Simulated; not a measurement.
**Energy of CoPdO$_{2}$ along an even scaling of the cell**

System: CoPdO$_{2}$ (R-3m, 4 atoms in the cell).
Method: Kohn-Sham DFT of a periodic cell, PBE, all-electron LAPW, scalar-relativistic, spin-polarised.

The 7 runs differ only in the geometry, by an even scaling of the cell at fixed fractional positions. The structure derives from a Materials Project entry.

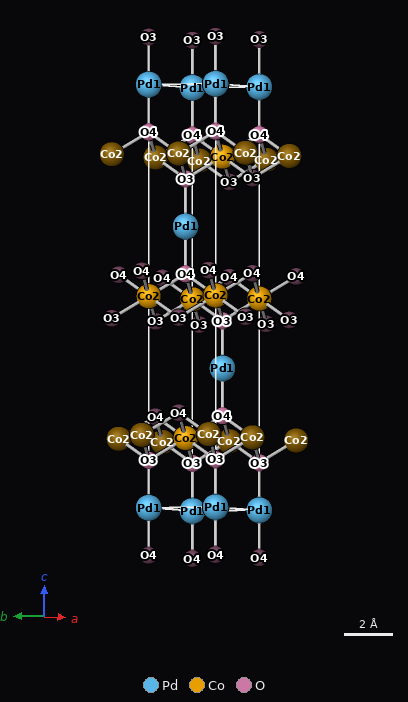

Figure 1. The structure of run 4 (ball-and-stick view of the cell 3 times as large as that of the calculation, set on its symmetry axes, seen at an oblique angle; neighbours outside the cell are drawn fainter; atoms are numbered from 1 in the order of the input).

**Input of run 4**
```yaml
crystal:
  lattice:
    - [1.4316899074, 0.8265865534, 5.9577715763]
    - [-1.4316899074, 0.8265865534, 5.9577715763]
    - [0.0, -1.6531731068, 5.9577715763]
  atoms:
    - { symbol: Pd, position: [0.0, 0.0, 0.0] }
    - { symbol: Co, position: [0.5, 0.5, 0.5], spin: 2.0 }
    - { symbol: O, position: [0.112476, 0.112476, 0.112476] }
    - { symbol: O, position: [0.887524, 0.887524, 0.887524] }
kpoints:
  mp_grid: { grid: [11, 11, 11] }
scf:
  occupations: { method: fermi_dirac, width: 0.05 }
hamiltonian:
  xc: pbe
  pseudopotentials: { kind: all_electron, lapw: { basis_error: 0.001 } }
magnetization:
  spin_polarized: true
output:
  forces: true
  stress: true
  eigenvalues: true
```

Command:
```bash
dft run input.yaml --threads 4 --pin off --max-ram 12288MiB --backend cpu --events-out ev --progress --plain --runs-dir out
```

Lattice vectors (Å) and fractional positions of run 4:
```
   1.431690    0.826587    5.957772
  -1.431690    0.826587    5.957772
   0.000000   -1.653173    5.957772
Pd  0.000000  0.000000  0.000000
Co  0.500000  0.500000  0.500000
O   0.112476  0.112476  0.112476
O   0.887524  0.887524  0.887524
```

Run 3 differs from it as follows:
```diff
-    - [1.4316899074, 0.8265865534, 5.9577715763]
-    - [-1.4316899074, 0.8265865534, 5.9577715763]
-    - [0.0, -1.6531731068, 5.9577715763]
+    - [1.4220809608, 0.8210388255, 5.9177853274]
+    - [-1.4220809608, 0.8210388255, 5.9177853274]
+    - [0.0, -1.642077651, 5.9177853274]
```

**Results, with one run withheld**

```tsv
run	volume per atom (Å³)	free energy per atom, from the lowest run given (meV)	pressure (GPa)
1	9.941	23.62	13.87
2	10.153	9.06	8.29
3	10.364	?	?
4	10.576	0.00	−1.06
5	10.787	4.03	−4.97
6	10.999	12.92	−8.44
7	11.210	26.13	−11.51
```

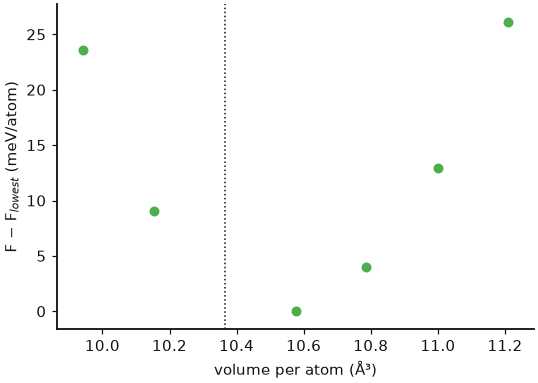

Figure 2. Free energy per atom of the runs given; the dotted line marks run 3.

Estimate the energy of run 3 from the others.

A cubic polynomial in V^(−2/3) (the Birch–Murnaghan form), fitted to the 6 runs given, misses them by at most 0.01 meV per atom. With x = V^(−2/3) − 0.20730 Å⁻², it reads F = 0.15434 − 682.48 x + 3.5963e+05 x² + 6.9671e+05 x³ (meV per atom). At run 3 it gives 1.47 meV per atom, and the run itself gives 1.45. The slope of the fit gives a pressure −dF/dV of 3.35 GPa there, and the run prints 3.34 GPa. The fit has its minimum at 10.523 Å³ per atom, where V d²F/dV² gives 212 GPa. Cell shape and fractional positions are held, so this is the stiffness under even scaling; the relaxed bulk modulus wasn't computed.

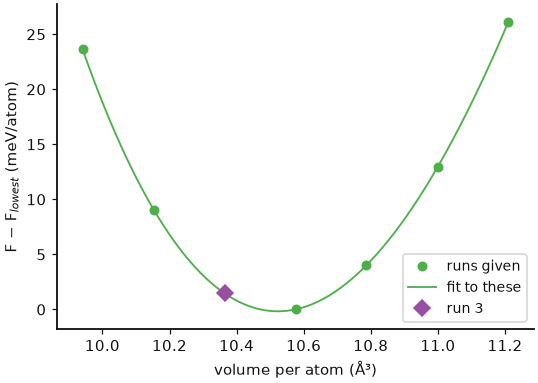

Figure 3. The fit and the withheld run.

**Output, shortened to warnings, some set-up lines, iterations and results (run 3)**
```
WARN: the starting moments were not kept: the SCF closed with an absolute magnetisation of 2.8e-6 μB, where they sum to 2 μB in size (1 site). That is at most 0.1 of that sum. Measured as dr2_m measures the in/out step, that magnetisation stands 3.6e-13 eV from none, at or under the dr2_threshold of 1.0e-7 eV: it is no larger than a step whose dr2_m would equal this threshold. The system may hold …
Basis set: ecut = 458.7040649419607 eV, 903 PW (Γ), FFT grids on a1−a3, a2−a3, a3, exchange–correlation at level 2
Symmetry: 12 space group operations
k-points: 146 of 1331
Initial density: superposition of atomic densities (chi_scale 0.1, normalization cell, long waves kept (reshape's long-wave potential 0.66 eV rms))
[...]
SCF iter   1: F=—  HF=-179325.957830 eV  |F-HF|=—  |Δ(HF+E_count)|=         —  Δρ=1.26e-1 (↑1.26e-1 ↓1.15e-1)  dr2=7.27e1  dr2_m=7.66e-2  M=1.486 μB ∫|m|=1.994 μB  β_m=0.30  …
SCF iter   2: F=—  HF=-179320.449638 eV  |F-HF|=—  |Δ(HF+E_count)|=    5.51e0  Δρ=6.59e-2 (↑6.59e-2 ↓4.61e-2)  dr2=5.87e-1  dr2_m=1.03e0  M=0.139 μB ∫|m|=0.389 μB  β_m=0.27  …
SCF iter   3: F=—  HF=-179319.757242 eV  |F-HF|=—  |Δ(HF+E_count)|=   6.92e-1  Δρ=4.93e-2 (↑4.00e-2 ↓4.93e-2)  dr2=2.78e0  dr2_m=5.91e-1  M=0.195 μB ∫|m|=0.432 μB  β_m=0.21  …
SCF iter   4: F=—  HF=-179319.761368 eV  |F-HF|=—  |Δ(HF+E_count)|=   4.13e-3  Δρ=3.64e-2 (↑3.64e-2 ↓3.57e-2)  dr2=1.49e0  dr2_m=3.68e-1  M=0.086 μB ∫|m|=0.292 μB  β_m=0.23  …
SCF iter   5: F=—  HF=-179319.622779 eV  |F-HF|=—  |Δ(HF+E_count)|=         —  Δρ=1.89e-2 (↑1.85e-2 ↓1.89e-2)  dr2=7.64e-1  dr2_m=8.31e-2  M=0.033 μB ∫|m|=0.158 μB  β_m=0.45  …
[... 9 lines ...]
SCF iter  15: F=—  HF=-179319.456524 eV  |F-HF|=—  |Δ(HF+E_count)|=   3.91e-8  Δρ=7.22e-6 (↑7.22e-6 ↓7.18e-6)  dr2=2.00e-7  dr2_m=2.38e-10  M=-0.000 μB ∫|m|=0.000 μB  …
SCF iter  16: F=—  HF=-179319.456524 eV  |F-HF|=—  |Δ(HF+E_count)|=   3.06e-8  Δρ=1.90e-6 (↑1.85e-6 ↓1.90e-6)  dr2=1.65e-8  dr2_m=5.95e-11  M=-0.000 μB ∫|m|=0.000 μB  …
SCF iter  17: F=—  HF=-179319.456524 eV  |F-HF|=—  |Δ(HF+E_count)|=  5.82e-10  Δρ=1.18e-6 (↑1.14e-6 ↓1.18e-6)  dr2=7.37e-9  dr2_m=7.93e-12  M=0.000 μB ∫|m|=0.000 μB  β_m=0.85 …
SCF iter  18: F=-179319.456524 eV  HF=-179319.456524 eV  |F-HF|=2.50e-9  |Δ(HF+E_count)|=  2.91e-11  Δρ=5.47e-7 (↑4.94e-7 ↓5.47e-7)  dr2=1.81e-9  dr2_m=5.40e-13  M=0.000 μB …
SCF 1 converged in 18 iterations: F = -179319.456524 eV  dr2 = 1.81e-9
WARN: the starting moments were not kept: the SCF closed with an absolute magnetisation of 2.8e-6 μB, where they sum to 2 μB in size (1 site). That is at most 0.1 of that sum. Measured as dr2_m measures the in/out step, that magnetisation stands 3.6e-13 eV from none, at or under the dr2_threshold …
SCF converged after 18 iterations
Magnetization: 0.0000 μB (34.5000 up, 34.5000 down)
Absolute magnetization: 0.0000 μB (∫|ρ↑−ρ↓|)
Spin contamination: 0.0000 ħ² per cell (⟨S²⟩ above its minimum at these occupations)
Per-site moments (μB) at R_I (Å): [(4.3260282467372235e-7, 1.0690055086364514), (-4.4343104832478275e-7, 1.0465180988771823), (-2.3641737456614464e-8, 0.856634619645183), (-2.3641737456614464e-8, 0.856634619645183)]
Free energy (F): -179319.456524 eV
Harris-Foulkes:  -179319.456524 eV  (|F-HF|=2.50e-9)
Internal energy: -179319.454301 eV  (E = F + TS)
E sigma→0 (E₀):  -179319.455412 eV
Entropy (-TS):   -0.002223 eV (-0.556 meV/atom)
Fermi energy:    15.288469 eV
--- Per-component energies (eV) ---
  E_band       = -9760.669587
  E_kinetic    = 185868.773692
  E_xc         = -6011.313676
  E_electrostatic = -359176.914316  (all electrons and nuclei)
  E_smearing   = -0.002223  (= −TS)
  E_closure    = 0.000000  (closes the sum)
[...]
```

Warnings of the run: some starting moments were not kept.

Cost: 7 timed runs behind this (PBE single point; inputs of 4 atoms) took 1.8 to 1.9 min of wall time each (median 1.9 min), on 4 threads of Arm Neoverse V1. The hosts were shared, so the times are rough. The program was a development build.
